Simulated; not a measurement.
**C6H12O: one molecule under many settings**

Aim: run C6H12O under a spread of inputs, and see what each costs and gives.

The runs use an electronic-structure code, Gaussian basis; the settings change from run to run.

### Step 1. The molecule

The geometry comes from an earlier relaxation with PBE0-D4 in a triple-zeta def2 set; it is a stationary point, not always the lowest conformer.

SMILES `CCC(C)C(C)=O`, 19 atoms, charge 0, spin multiplicity 1.

Atoms are counted from 1 here; the program's logs count them from 0.

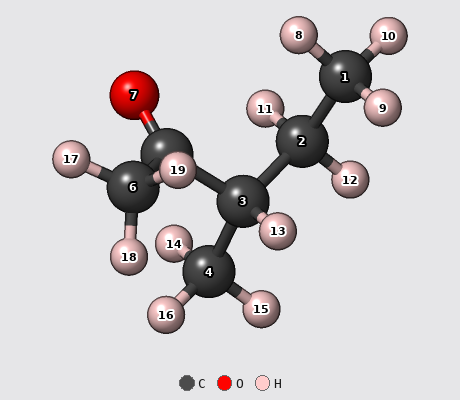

The geometry (carbon dark grey, oxygen red, hydrogen pink); atoms are numbered from 1 in the order of the file.

### Step 2. rPW86-PBE/aug-cc-pVDZ

Set apart from the defaults: charge +1, multiplicity 2, atoms shaken by 0.15 Å, D3(BJ) with three-body dispersion, high accuracy, the search for lower states set to light.

Input file in.yaml:

```yaml
crystal:
  periodic: [false, false, false]
  atoms:
    - {symbol: C, position_ang: [2.143292, 0.294790, 0.529976]}
    - {symbol: C, position_ang: [1.154013, -0.839801, -0.443500]}
    - {symbol: C, position_ang: [-0.032719, -0.625277, 0.005736]}
    - {symbol: C, position_ang: [-1.213165, -1.372289, -0.424601]}
    - {symbol: C, position_ang: [-0.742167, 1.118883, -0.283588]}
    - {symbol: C, position_ang: [-1.796959, 1.580726, 0.692292]}
    - {symbol: O, position_ang: [-0.329251, 1.387819, -1.544167]}
    - {symbol: H, position_ang: [2.210831, 1.024723, 0.031617]}
    - {symbol: H, position_ang: [2.087533, -0.267690, 1.302076]}
    - {symbol: H, position_ang: [3.703876, -0.488368, 0.115192]}
    - {symbol: H, position_ang: [1.167306, -0.466867, -1.179947]}
    - {symbol: H, position_ang: [1.599135, -2.031104, 0.025633]}
    - {symbol: H, position_ang: [-0.359495, -0.693087, 1.052423]}
    - {symbol: H, position_ang: [-1.188384, -1.559118, -1.717038]}
    - {symbol: H, position_ang: [-1.140314, -2.260818, -0.121672]}
    - {symbol: H, position_ang: [-2.259947, -1.446419, -0.033248]}
    - {symbol: H, position_ang: [-2.041114, 2.523785, 0.155588]}
    - {symbol: H, position_ang: [-2.279012, 1.276984, 0.872871]}
    - {symbol: H, position_ang: [-0.739255, 2.276759, 1.605632]}
basis:
  gaussian: {orbitals: aug-cc-pVDZ}
total_charge: 1
magnetization: {spin_polarized: true, initial_magnetization: 1}
hamiltonian: {xc: {name: rPW86-PBE}, dispersion: d3bjatm}
accuracy: high
scf: {lower_state_search: light}
output: {forces: true}
```

Run with:

```sh
dft run in.yaml --threads 2 --pin off --events-out ev --progress --plain --max-ram 32768MiB --backend cpu
```

Standard output (excerpt; [...] marks lines left out):

```text
Functional definition: rPW86-PBE
  name "rPW86-PBE"
  cite "Murray, Lee & Langreth, J. Chem. Theory Comput. 5, 2754 (2009) doi:10.1021/ct900365q"
  cite "Perdew, Burke & Ernzerhof, Phys. Rev. Lett. 77, 3865 (1996) doi:10.1103/PhysRevLett.77.3865"
  parent pbe
[...]
5238 factors; integrals over basis functions are off by at most 3.4e-9 eV
[...]
mean field -8447.68264235 eV, -310.4466110615 hartree, gradient 7.2e-8 eV, S^2 0.752245; 8 other end points of the search recorded, 0 dependent functions left out
[...]
reference -8447.68267317 eV, -310.4466121939 hartree; 28, 27 occupied and 241, 242 virtual orbitals, 5238 factors
Total energy: -8448.16538284 eV, -310.4643514470 hartree
Atom 0 at     2.143292     0.294790     0.529976 Å, force     2.122582   -12.706418    -1.535364 eV/Å
Atom 1 at     1.154013    -0.839801    -0.443500 Å, force     8.851762    -9.433185    18.484604 eV/Å
Atom 2 at    -0.032719    -0.625277     0.005736 Å, force   -10.865112     1.191340     6.036363 eV/Å
Atom 3 at    -1.213165    -1.372289    -0.424601 Å, force    -2.520271     4.658229    -8.559305 eV/Å
Atom 4 at    -0.742167     1.118883    -0.283588 Å, force     1.317282    -0.969054    -6.363057 eV/Å
Atom 5 at    -1.796959     1.580726     0.692292 Å, force    78.543435    51.291208   -29.325992 eV/Å
Atom 6 at    -0.329251     1.387819    -1.544167 Å, force    -2.450462    -0.540006     7.498391 eV/Å
Atom 7 at     2.210831     1.024723     0.031617 Å, force     0.957473    11.608043    -6.211470 eV/Å
Atom 8 at     2.087533    -0.267690     1.302076 Å, force    -0.233510    -2.040154     6.616580 eV/Å
Atom 9 at     3.703876    -0.488368     0.115192 Å, force    -2.954535     1.830665     0.748068 eV/Å
Atom 10 at     1.167306    -0.466867    -1.179947 Å, force     2.044783     7.340879   -20.144666 eV/Å
Atom 11 at     1.599135    -2.031104     0.025633 Å, force    -1.144059     3.280859    -2.094605 eV/Å
Atom 12 at    -0.359495    -0.693087     1.052423 Å, force     1.539784     0.650514     1.273153 eV/Å
Atom 13 at    -1.188384    -1.559118    -1.717038 Å, force    -0.533506     0.602524     3.333430 eV/Å
Atom 14 at    -1.140314    -2.260818    -0.121672 Å, force     2.238426    -8.500842     2.618599 eV/Å
Atom 15 at    -2.259947    -1.446419    -0.033248 Å, force    -0.015161     2.104641    -0.160034 eV/Å
Atom 16 at    -2.041114     2.523785     0.155588 Å, force    -0.530464    -0.192564     0.481860 eV/Å
Atom 17 at    -2.279012     1.276984     0.872871 Å, force   -73.274381   -47.999470    29.070725 eV/Å
Atom 18 at    -0.739255     2.276759     1.605632 Å, force    -3.094066    -2.177211    -1.767282 eV/Å
Dipole moment:    -0.378487    -0.046945     0.591103 e Å
```

It took 2.7 min on 2 threads of AMD EPYC 7R13, shared host; peak memory 3.4 GiB.

Largest force 98.285 eV/Å, ⟨S²⟩ 0.752.

### Step 3. B3LYP/cc-pVTZ

Options: charge -1, multiplicity 2, D4 dispersion, high accuracy.

Input file in.yaml:

```yaml
crystal:
  periodic: [false, false, false]
  atoms:
    - {symbol: C, position_ang: [2.260861, 0.053309, 0.375930]}
    - {symbol: C, position_ang: [1.211619, -0.789453, -0.327928]}
    - {symbol: C, position_ang: [-0.212989, -0.444424, 0.079942]}
    - {symbol: C, position_ang: [-1.223386, -1.417710, -0.529587]}
    - {symbol: C, position_ang: [-0.602887, 0.957383, -0.362316]}
    - {symbol: C, position_ang: [-1.534950, 1.713677, 0.543518]}
    - {symbol: O, position_ang: [-0.201134, 1.428534, -1.397750]}
    - {symbol: H, position_ang: [2.144982, 1.111911, 0.132041]}
    - {symbol: H, position_ang: [2.192488, -0.054042, 1.462678]}
    - {symbol: H, position_ang: [3.268986, -0.242525, 0.078313]}
    - {symbol: H, position_ang: [1.298516, -0.662407, -1.410686]}
    - {symbol: H, position_ang: [1.382984, -1.850254, -0.116770]}
    - {symbol: H, position_ang: [-0.302105, -0.493034, 1.172598]}
    - {symbol: H, position_ang: [-1.158173, -1.393706, -1.619797]}
    - {symbol: H, position_ang: [-1.014990, -2.436612, -0.196194]}
    - {symbol: H, position_ang: [-2.250807, -1.176234, -0.246236]}
    - {symbol: H, position_ang: [-1.923070, 2.597486, 0.040298]}
    - {symbol: H, position_ang: [-2.355373, 1.077672, 0.885361]}
    - {symbol: H, position_ang: [-0.980593, 2.020442, 1.436605]}
basis:
  gaussian: {orbitals: cc-pVTZ}
total_charge: -1
magnetization: {spin_polarized: true, initial_magnetization: 1}
hamiltonian: {xc: {name: B3LYP}, dispersion: d4}
accuracy: high
output: {forces: true}
```

Run with:

```sh
dft run in.yaml --threads 2 --pin off --events-out ev --progress --plain --max-ram 32768MiB --backend cuda --devices 0, --max-vram 18GiB
```

Standard output (excerpt; [...] marks lines left out):

```text
Functional definition: B3LYP
  name "B3LYP"
  cite "Stephens, Devlin, Chabalowski & Frisch, J. Phys. Chem. 98, 11623 (1994) doi:10.1021/j100096a001"
  cite "Becke, Phys. Rev. A 38, 3098 (1988) doi:10.1103/PhysRevA.38.3098"
  cite "Lee, Yang & Parr, Phys. Rev. B 37, 785 (1988) doi:10.1103/PhysRevB.37.785"
  cite "Vosko, Wilk & Nusair, Can. J. Phys. 58, 1200 (1980) doi:10.1139/p80-159"
[...]
6986 factors; integrals over basis functions are off by at most 2.2e-8 eV
[...]
mean field -8467.01077058 eV, -311.1569066729 hartree, gradient 4.6e-8 eV, S^2 0.753054; 7 other end points of the search recorded, 0 dependent functions left out
[...]
reference -8467.01082596 eV, -311.1569087081 hartree; 29, 28 occupied and 349, 350 virtual orbitals, 6986 factors
Total energy: -8467.74118683 eV, -311.1837489748 hartree
[...]
Atom 9 at     3.268986    -0.242525     0.078313 Å, force     0.116247    -0.028476     0.001883 eV/Å
Atom 10 at     1.298516    -0.662407    -1.410686 Å, force    -0.014687     0.086169     0.040792 eV/Å
Atom 11 at     1.382984    -1.850254    -0.116770 Å, force     0.114038    -0.059258    -0.005954 eV/Å
Atom 12 at    -0.302105    -0.493034     1.172598 Å, force     0.085062    -0.271730     0.350399 eV/Å
Atom 13 at    -1.158173    -1.393706    -1.619797 Å, force    -0.002049     0.049718     0.002213 eV/Å
Atom 14 at    -1.014990    -2.436612    -0.196194 Å, force    -0.019560    -0.699798     0.125335 eV/Å
Atom 15 at    -2.250807    -1.176234    -0.246236 Å, force     0.107012     0.041210     0.005851 eV/Å
Atom 16 at    -1.923070     2.597486     0.040298 Å, force    -0.059428     0.024409    -0.012039 eV/Å
Atom 17 at    -2.355373     1.077672     0.885361 Å, force    -0.201827     0.192510     0.172704 eV/Å
Atom 18 at    -0.980593     2.020442     1.436605 Å, force     0.059385     0.471121     0.832057 eV/Å
Dipole moment:     0.222880    -0.372227     0.278598 e Å
```

Run time: 27 s. Hardware: 1 × H100 (card shared with other runs) with 2 threads of AMD EPYC 7R13, shared host; peak host memory 1.7 GiB.

Largest force 5.741 eV/Å, ⟨S²⟩ 0.753.

### Step 4. r2SCAN50/pcseg-2

Options: density fitting with cc-pVTZ-jkfit, D4 dispersion, the search for lower states set to full.

Edit in.yaml of step 3 so:

```diff
@@ -23,7 +23,5 @@
 basis:
-  gaussian: {orbitals: cc-pVTZ}
-total_charge: -1
-magnetization: {spin_polarized: true, initial_magnetization: 1}
-hamiltonian: {xc: {name: B3LYP}, dispersion: d4}
-accuracy: high
+  gaussian: {orbitals: pcseg-2, fitting: {mean_field: cc-pVTZ-jkfit}}
+hamiltonian: {xc: {name: r2SCAN50}, dispersion: d4}
+scf: {lower_state_search: full}
 output: {forces: true}
```

Same command.

Standard output (excerpt; [...] marks lines left out):

```text
Functional definition: r2SCAN50
  name "r2SCAN50"
  cite "Bursch, Neugebauer, Ehlert & Grimme, J. Chem. Phys. 156, 134105 (2022) doi:10.1063/5.0086040"
  cite "Furness, Kaplan, Ning, Perdew & Sun, J. Phys. Chem. Lett. 11, 8208 (2020) doi:10.1021/acs.jpclett.0c02405"
  cite "Furness, Kaplan, Ning, Perdew & Sun, J. Phys. Chem. Lett. 11, 9248 (2020) doi:10.1021/acs.jpclett.0c03077"
  parent r2scan
[...]
913 factors; integrals over basis functions are off by at most 7.9e-1 eV
[...]
mean field -8461.66252513 eV, -310.9603622775 hartree, gradient 3.8e-5 eV, S^2 0.000000; 0 other end points of the search recorded, 0 dependent functions left out
[...]
reference -8461.66253659 eV, -310.9603626989 hartree; 28, 28 occupied and 350, 350 virtual orbitals, 913 factors
Total energy: -8461.80360265 eV, -310.9655467809 hartree
[...]
Atom 9 at     3.268986    -0.242525     0.078313 Å, force    -0.331461     0.089260     0.089232 eV/Å
Atom 10 at     1.298516    -0.662407    -1.410686 Å, force    -0.032348    -0.034977     0.352279 eV/Å
Atom 11 at     1.382984    -1.850254    -0.116770 Å, force    -0.063616     0.343321    -0.055753 eV/Å
Atom 12 at    -0.302105    -0.493034     1.172598 Å, force     0.028253     0.033677    -0.351726 eV/Å
Atom 13 at    -1.158173    -1.393706    -1.619797 Å, force    -0.009274     0.001055     0.348788 eV/Å
Atom 14 at    -1.014990    -2.436612    -0.196194 Å, force    -0.056074     0.336641    -0.100382 eV/Å
Atom 15 at    -2.250807    -1.176234    -0.246236 Å, force     0.330033    -0.062591    -0.085085 eV/Å
Atom 16 at    -1.923070     2.597486     0.040298 Å, force     0.134519    -0.297733     0.156269 eV/Å
Atom 17 at    -2.355373     1.077672     0.885361 Å, force     0.276899     0.184107    -0.130247 eV/Å
Atom 18 at    -0.980593     2.020442     1.436605 Å, force    -0.155075    -0.108552    -0.296053 eV/Å
Dipole moment:    -0.196238    -0.276744     0.511072 e Å
```

Wall time 9.5 s (1 × H100 (card shared with other runs) with 2 threads of AMD EPYC 7R13, shared host); peak host memory 0.87 GiB.

Largest force 1.272 eV/Å, dipole 2.95 D.

### Step 5. SPW92/cc-pVTZ

Set apart from the defaults: unrestricted orbitals, density fitting with def2-universal-jkfit, the search for lower states set to off.

Edit in.yaml of step 4 so:

```diff
@@ -23,5 +23,5 @@
 basis:
-  gaussian: {orbitals: pcseg-2, fitting: {mean_field: cc-pVTZ-jkfit}}
-hamiltonian: {xc: {name: r2SCAN50}, dispersion: d4}
-scf: {lower_state_search: full}
-output: {forces: true}
+  gaussian: {orbitals: cc-pVTZ, fitting: {mean_field: def2-universal-jkfit}}
+magnetization: {spin_polarized: true, initial_magnetization: 0}
+hamiltonian: {xc: {name: SPW92}}
+scf: {lower_state_search: off}
```

The command is unchanged.

Standard output (excerpt; [...] marks lines left out):

```text
Functional definition: SPW92
  name "SPW92"
  cite "Dirac, Proc. Camb. Phil. Soc. 26, 376 (1930) doi:10.1017/S0305004100016108"
  cite "Slater, Phys. Rev. 81, 385 (1951) doi:10.1103/PhysRev.81.385"
  cite "Perdew & Wang, Phys. Rev. B 45, 13244 (1992) doi:10.1103/PhysRevB.45.13244"
[...]
743 factors; integrals over basis functions are off by at most 9.4e-1 eV
[...]
mean field -8392.95270431 eV, -308.4353229358 hartree, gradient 2.5e-6 eV, S^2 0.000000; 0 other end points of the search recorded, 0 dependent functions left out
reference -8392.95274894 eV, -308.4353245757 hartree; 28, 28 occupied and 350, 350 virtual orbitals, 743 factors
Total energy: -8392.95274894 eV, -308.4353245757 hartree
Checks for a lower state left out: stability, starts, cluster_reference, orbital_swaps, neighbouring_geometries, increment
```

Wall time 7.5 s (1 × H100 (card shared with other runs) with 2 threads of AMD EPYC 7R13, shared host); peak host memory 0.84 GiB.

⟨S²⟩ 0.000.

### Step 6. r2SCANh/def2-TZVPP

Edit in.yaml of step 5 so:

```diff
@@ -23,5 +23,4 @@
 basis:
-  gaussian: {orbitals: cc-pVTZ, fitting: {mean_field: def2-universal-jkfit}}
-magnetization: {spin_polarized: true, initial_magnetization: 0}
-hamiltonian: {xc: {name: SPW92}}
-scf: {lower_state_search: off}
+  gaussian: {orbitals: def2-TZVPP}
+hamiltonian: {xc: {name: r2SCANh}}
+output: {forces: true}
```

Same command.

Standard output (excerpt; [...] marks lines left out):

```text
Functional definition: r2SCANh
  name "r2SCANh"
  cite "Bursch, Neugebauer, Ehlert & Grimme, J. Chem. Phys. 156, 134105 (2022) doi:10.1063/5.0086040"
  cite "Furness, Kaplan, Ning, Perdew & Sun, J. Phys. Chem. Lett. 11, 8208 (2020) doi:10.1021/acs.jpclett.0c02405"
  cite "Furness, Kaplan, Ning, Perdew & Sun, J. Phys. Chem. Lett. 11, 9248 (2020) doi:10.1021/acs.jpclett.0c03077"
  parent r2scan
[...]
1939 factors; their error is unknown
[...]
mean field -8463.17009012 eV, -311.0157642692 hartree, gradient 2.6e-5 eV, S^2 0.000000; 0 other end points of the search recorded, 0 dependent functions left out
[...]
reference -8463.17010329 eV, -311.0157647533 hartree; 28, 28 occupied and 357, 357 virtual orbitals, 1939 factors
Total energy: -8463.17010329 eV, -311.0157647533 hartree
Atom 0 at     2.260861     0.053309     0.375930 Å, force     0.095915     0.075496     0.059260 eV/Å
[...]
Atom 9 at     3.268986    -0.242525     0.078313 Å, force    -0.075092     0.025104     0.023861 eV/Å
Atom 10 at     1.298516    -0.662407    -1.410686 Å, force    -0.011885    -0.007762     0.067480 eV/Å
Atom 11 at     1.382984    -1.850254    -0.116770 Å, force    -0.011280     0.064593    -0.012636 eV/Å
Atom 12 at    -0.302105    -0.493034     1.172598 Å, force     0.002616    -0.000942    -0.053266 eV/Å
Atom 13 at    -1.158173    -1.393706    -1.619797 Å, force     0.002271     0.004144     0.075859 eV/Å
Atom 14 at    -1.014990    -2.436612    -0.196194 Å, force    -0.012343     0.074970    -0.024316 eV/Å
Atom 15 at    -2.250807    -1.176234    -0.246236 Å, force     0.074368    -0.015655    -0.023439 eV/Å
Atom 16 at    -1.923070     2.597486     0.040298 Å, force     0.032572    -0.066463     0.042388 eV/Å
Atom 17 at    -2.355373     1.077672     0.885361 Å, force     0.066591     0.044836    -0.010418 eV/Å
Atom 18 at    -0.980593     2.020442     1.436605 Å, force    -0.041326    -0.028510    -0.057208 eV/Å
Dipole moment:    -0.184704    -0.258010     0.473057 e Å
```

It took 7 s on 1 × H100 (card shared with other runs) with 2 threads of AMD EPYC 7R13, shared host; peak host memory 0.95 GiB.

Largest force 0.157 eV/Å, dipole 2.74 D.

(Continued in part 2 of 2.)
